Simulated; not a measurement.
**Single-point calculation, with input and output: PtS₂**

System: PtS₂ (P-3m1, 3 atoms in the cell).
Method: DFT, PBEsol, plane waves, PAW, spin-orbit coupling.

The structure derives from an entry of the Crystallography Open Database.

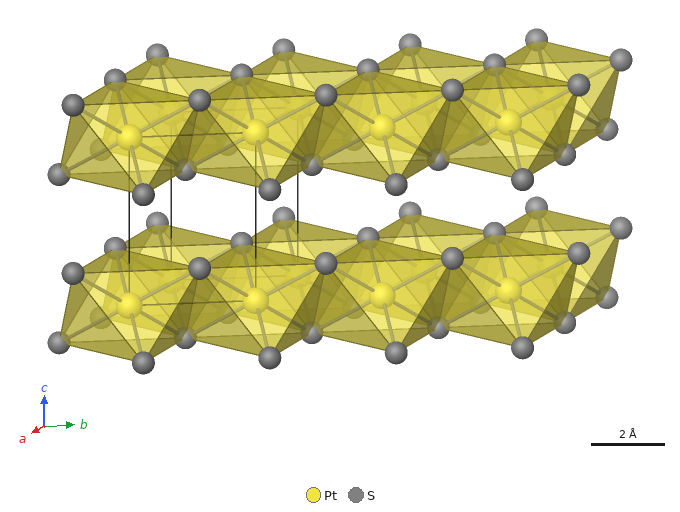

Fig. 1: The input geometry (polyhedral view of the cell of the calculation, repeated 1 × 3 × 1, seen slightly off an axis; polyhedra are completed across the faces of the cell).

Input:
```yaml
crystal:
  lattice:
    - [3.5713266494, 1.0e-10, 0.0]
    - [-1.7856633248, 3.0928596036, 0.0]
    - [0.0, 0.0, 4.7682789312]
  atoms:
    - { symbol: Pt, position: [0.0, 0.0, 0.0] }
    - { symbol: S, position: [0.3333333333, 0.6666666667, 0.2509460436] }
    - { symbol: S, position: [0.6666666667, 0.3333333333, 0.7490539564] }
basis:
  ecutwfc: 420
kpoints:
  mp_grid: { grid: [12, 12, 8] }
hamiltonian:
  xc: pbesol
scf:
  occupations: { method: gaussian, width: 0.02 }
  mixing: { preconditioner: kerker_dos }
output:
  forces: true
  eigenvalues: true
  stress: true
magnetization:
  noncollinear: true
  spin_orbit: true
```

Launched with:
```bash
dft run input.yaml --threads 8 --pin off --max-ram 14336MiB --backend cpu --events-out ev --progress --plain --runs-dir out
```

Log:
```
Engine: dft, x86_64-unknown-linux-gnu
Pseudopotentials: kind: paw_fr
Pseudopotential: Pt, paw_fr, valence charge 18, recommended cutoff 420 eV (normal), Pt.paw#standard-fr
Pseudopotential: S, paw_fr, valence charge 6, recommended cutoff 420 eV (normal), S.paw#standard-fr
Functional definition: PBEsol
  exchange = pbesol_x
  correlation = pbesol_c
non-collinear run that drives no moment, with spin-orbit: no starting moment large enough to seed its density (crystal.atoms[].spin), no starting occupations that ask for one, no magnetisation constraint and no magnetic field, so the semilocal B_xc is pinned to zero
Crystal: 3 atoms, lattice volume = 52.669 Å³
Basis set: ecut = 420 eV, 1005 PW (Γ), exchange–correlation on 48×48×64 points (8 copies of the dense FFT grid, shifted against one another)
Bands: 38, of which v1, the nominal top of the filled ones, is band 30 counted from 1 (29 counted from 0)
Symmetry: 12 space group operations + 12 with time reversal
Magnetic group: BNS 164.86 (UNI 1316), of the structure as read, at distance tolerance 3.7e-5 Å
k-points: 131 of 1152
Projection manifold: j_resolved (fully-relativistic pseudo-atomic orbitals)
Non-local potential: Pt, projectors of the file, l = 0: 3, l = 1: 4, l = 2: 4, l = 3: 2
Non-local potential: S, projectors of the file, l = 0: 2, l = 1: 4, l = 2: 4
PAW form: soft (Blöchl's): semilocal exchange-correlation on the pseudo side does not see the compensation charge
PAW frozen core: Pt, regenerated for the run's functional, and the local potential with it (the file was generated under x = pbe(κ = 0.804, μ = 0.2195149727645171), c = pbe(β = 0.06672455060314922))
PAW frozen core: S, regenerated for the run's functional, and the local potential with it (the file was generated under x = pbe(κ = 0.804, μ = 0.2195149727645171), c = pbe(β = 0.06672455060314922))
PAW one-centre angular grid: Pt, 590 points (default); XC on 64 Gauss nodes
PAW one-centre angular grid: S, 110 points (default); XC on 64 Gauss nodes
Initial density: superposition of atomic densities (chi_scale 0.1, normalization cell, long waves kept (reshape's long-wave potential 0.01 eV rms))
Initial wavefunctions: pseudopotential atomic-orbital guess
Functional: x = pbesol(κ = 0.804, μ = 0.12345679012345678), c = pbesol(β = 0.046)
spin=Noncollinear: DOS-adaptive Kerker preconditioning applied to the charge; magnetization (m_x, m_y, m_z) channels mix plain (no charge-response kernel on spin).
SCF iter   1: F=—  HF=-14189.453500 eV  |F-HF|=—  |Δ(HF+E_count)|=         —  Δρ=8.18e-2  dr2=2.91e0  dr2_m=0.00e0 (ungated)  ethr=3.10e-3  |M|=0.00e0 ∫|m|=0.00e0 μB  |m|>n=0.0e0 m-floor=0.0e0 τ_xc=0.0e0  β_m=0.30  ⟨swp⟩=7.8  Hψ=12260  notcnv=0
SCF iter   2: F=—  HF=-14189.003504 eV  |F-HF|=—  |Δ(HF+E_count)|=   4.50e-1  Δρ=3.90e-2  dr2=6.61e-1  dr2_m=0.00e0 (ungated)  ethr=3.10e-3  |M|=0.00e0 ∫|m|=0.00e0 μB  |m|>n=0.0e0 m-floor=0.0e0 τ_xc=0.0e0  β_m=0.27  ⟨swp⟩=3.3  Hψ=4878  notcnv=0  defer=524
SCF iter   3: F=—  HF=-14188.892207 eV  |F-HF|=—  |Δ(HF+E_count)|=   1.11e-1  Δρ=3.00e-2  dr2=1.39e-1  dr2_m=0.00e0 (ungated)  ethr=2.20e-3  |M|=0.00e0 ∫|m|=0.00e0 μB  |m|>n=0.0e0 m-floor=0.0e0 τ_xc=0.0e0  β_m=0.51  ⟨swp⟩=2.2  Hψ=3386  notcnv=0  defer=520
SCF iter   4: F=—  HF=-14188.861761 eV  |F-HF|=—  |Δ(HF+E_count)|=   3.04e-2  Δρ=4.04e-3  dr2=3.76e-3  dr2_m=0.00e0 (ungated)  ethr=4.62e-4  |M|=0.00e0 ∫|m|=0.00e0 μB  |m|>n=0.0e0 m-floor=0.0e0 τ_xc=0.0e0  β_m=0.49  ⟨swp⟩=2.0  Hψ=2930  notcnv=0  defer=520
SCF iter   5: F=—  HF=-14188.861172 eV  |F-HF|=—  |Δ(HF+E_count)|=   5.89e-4  Δρ=5.08e-4  dr2=8.30e-5  dr2_m=0.00e0 (ungated)  ethr=1.25e-5  |M|=0.00e0 ∫|m|=0.00e0 μB  |m|>n=0.0e0 m-floor=0.0e0 τ_xc=0.0e0  β_m=0.60  ⟨swp⟩=2.0  Hψ=3680  notcnv=0  defer=520
SCF iter   6: F=—  HF=-14188.861173 eV  |F-HF|=—  |Δ(HF+E_count)|=   1.25e-6  Δρ=1.36e-4  dr2=9.03e-6  dr2_m=0.00e0 (ungated)  ethr=2.77e-7  |M|=0.00e0 ∫|m|=0.00e0 μB  |m|>n=0.0e0 m-floor=0.0e0 τ_xc=0.0e0  β_m=0.65  ⟨swp⟩=2.0  Hψ=3792  notcnv=0  defer=520
SCF iter   7: F=—  HF=-14188.861173 eV  |F-HF|=—  |Δ(HF+E_count)|=   6.79e-8  Δρ=3.56e-5  dr2=2.48e-7  dr2_m=0.00e0 (ungated)  ethr=3.01e-8  |M|=0.00e0 ∫|m|=0.00e0 μB  |m|>n=0.0e0 m-floor=0.0e0 τ_xc=0.0e0  β_m=0.74  ⟨swp⟩=2.0  Hψ=3406  notcnv=0  defer=520
SCF iter   8: F=-14188.861173 eV  HF=-14188.861173 eV  |F-HF|=6.60e-9  |Δ(HF+E_count)|=   2.32e-7  Δρ=5.32e-6  dr2=6.28e-9  dr2_m=0.00e0 (ungated)  ethr=3.33e-10  |M|=0.00e0 ∫|m|=0.00e0 μB  |m|>n=0.0e0 m-floor=0.0e0 τ_xc=0.0e0  ⟨swp⟩=9.8  Hψ=10736  notcnv=0
SCF 1 converged in 8 iterations: F = -14188.861173 eV  dr2 = 6.28e-9
  greatest PAW one-centre occupation: 1.000 electrons in one spin orbital (limit 2), on the Pt atom at site 0 (counted from 0), in its partial waves of l = 0
SCF converged after 8 iterations
Magnetization: |M| = 0.0000 μB,  M = (+0.0000, +0.0000, +0.0000) μB
Absolute magnetization: 0.0000 μB (∫|m|)
  site 0: m = (+0.0000, +0.0000, +0.0000) μB, |m| = 0.0000 μB  (R = 0.98 Å)
  site 1: m = (+0.0000, +0.0000, +0.0000) μB, |m| = 0.0000 μB  (R = 0.98 Å)
  site 2: m = (+0.0000, +0.0000, +0.0000) μB, |m| = 0.0000 μB  (R = 0.98 Å)
Free energy (F): -14188.861173 eV
Harris-Foulkes:  -14188.861173 eV  (|F-HF|=6.60e-9)
Internal energy: -14188.861173 eV  (E = F + TS)
E sigma→0 (E₀):  -14188.861173 eV
Fermi energy:    12.089029 eV
--- Per-component energies (eV) ---
  E_band       = -305.948790
  E_kinetic    = 850.325922
  E_local      = -2864.379384  (includes V_loc(G=0)·N_el)
  E_nonlocal   = 247.046450
  E_hartree    = 1117.141817
  E_xc         = -452.973531
  E_vxc        = -477.787000  (∫ρ·V_xc dr)
  E_paw        = -10509.687087  (= ΣΔE_a)
  E_vpaw       = -295.436774  (= ΣTr[D̂ρ^β])
  E_aug_tail   = 0.000142  (compensation charges beyond the density's cutoff)
  E_ewald      = -2576.751851
  E_core_change = 0.416349  (= ΣΔE_core)
  E_smearing   = -0.000000  (= −TS)
  E_closure    = -0.000000  (closes the sum)
  Σ components = -14188.861173   (vs F -14188.861173, Δ=0.00e0)
--- Forces (eV/Å), atoms counted from 1 ---
  atom   1  Pt     0.00000000     0.00000000     0.00000000
  atom   2  S     -0.00000000     0.00000000     0.01694629
  atom   3  S     -0.00000000    -0.00000000    -0.01694629
  max |Σ_I F_I| component: 6.94e-18 eV/Å
--- Stress (GPa, compression-positive) ---
       -0.009039      -0.000000      -0.000000
       -0.000000      -0.009039       0.000000
       -0.000000       0.000000       0.258912
  P = ⅓ Tr σ = 0.0803 GPa (0.803 kbar)
--- Band table (eV; the first three rows and the last of 131) ---
  k-point 0: bands = ["-87.7333", "-87.7333", "-53.0846", "-53.0846", "-38.0829", "-38.0829", "-38.0012", "-38.0012", "-3.8790", "-3.8790", "-0.5312", "-0.5312", "4.3912", "4.3912", "4.6020", "4.6020", "5.0111", "5.0111", "7.5637", "7.5637", "7.8320", "7.8320", "9.6924", "9.6924", "10.3150", "10.3150", "10.5916", "10.5916", "11.9787", "11.9787", "13.3115", "13.3115", "13.6031", "13.6031", "15.6384", "15.6384", "16.9846", "16.9846"]
  k-point 1: bands = ["-87.7333", "-87.7333", "-53.0846", "-53.0846", "-38.0829", "-38.0829", "-38.0012", "-38.0012", "-3.8153", "-3.8153", "-0.7126", "-0.7126", "4.6088", "4.6088", "4.6096", "4.6096", "5.0375", "5.0375", "7.5658", "7.5658", "7.8230", "7.8230", "9.6456", "9.6456", "10.2558", "10.2558", "10.5181", "10.5181", "11.7148", "11.7148", "13.4438", "13.4438", "13.7211", "13.7211", "15.7715", "15.7715", "17.2842", "17.2842"]
  k-point 2: bands = ["-87.7333", "-87.7333", "-53.0846", "-53.0846", "-38.0829", "-38.0829", "-38.0013", "-38.0013", "-3.6371", "-3.6371", "-1.1416", "-1.1416", "4.6252", "4.6252", "4.9323", "4.9323", "5.3165", "5.3165", "7.5800", "7.5800", "7.8021", "7.8021", "9.4637", "9.4637", "10.1203", "10.1203", "10.3568", "10.3568", "11.1621", "11.1621", "13.7598", "13.7598", "14.0184", "14.0184", "16.1613", "16.1613", "17.9246", "17.9246"]
  k-point 130: bands = ["-87.7329", "-87.7329", "-53.0878", "-53.0878", "-38.1047", "-38.1047", "-38.0055", "-38.0055", "-1.6105", "-1.6105", "-1.5346", "-1.5346", "4.8874", "4.8874", "5.1005", "5.1005", "5.4083", "5.4083", "7.0173", "7.0173", "7.3050", "7.3050", "7.5331", "7.5331", "8.2091", "8.2091", "9.5075", "9.5075", "9.7254", "9.7254", "13.9854", "13.9854", "13.9865", "13.9865", "18.6922", "18.6922", "19.2932", "19.2932"]
```

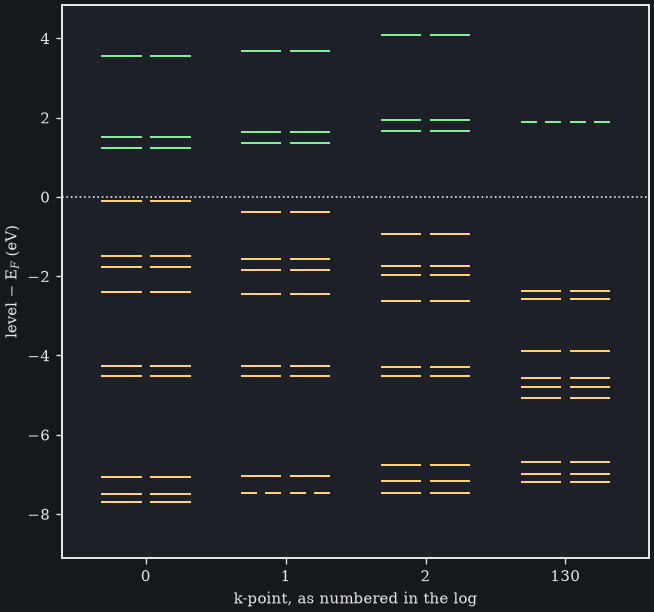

Fig. 2: Kohn–Sham levels near the Fermi level (dotted) at the few k-points that the log prints; levels within 0.02 eV of each other stand side by side. Among these points the highest filled and lowest empty levels are 1.33 eV apart; the gap on the full mesh, 0.22 eV, has an edge at a point that isn't printed.

Summary:

```csv
quantity,value
outcome,converged
space group (tolerance 0.01 Å),P-3m1 (164)
electrons treated,30
free energy,−14188.8612 eV
Fermi energy,12.089 eV
gap on the k-point mesh,0.22 eV
net moment of the cell,0.00 μB
integrated absolute moment,0.00 μB
pressure,0.08 GPa
largest force (length of the vector),0.017 eV/Å
hardware,"8 threads of Intel Xeon (Sapphire Rapids), 64 GiB of memory available, shared host"
wall time,3.5 s (CPU time 24 s)
peak memory,0.92 GiB
```

Notes:

Settings chosen away from the usual ones: scf.mixing.preconditioner set to kerker_dos.
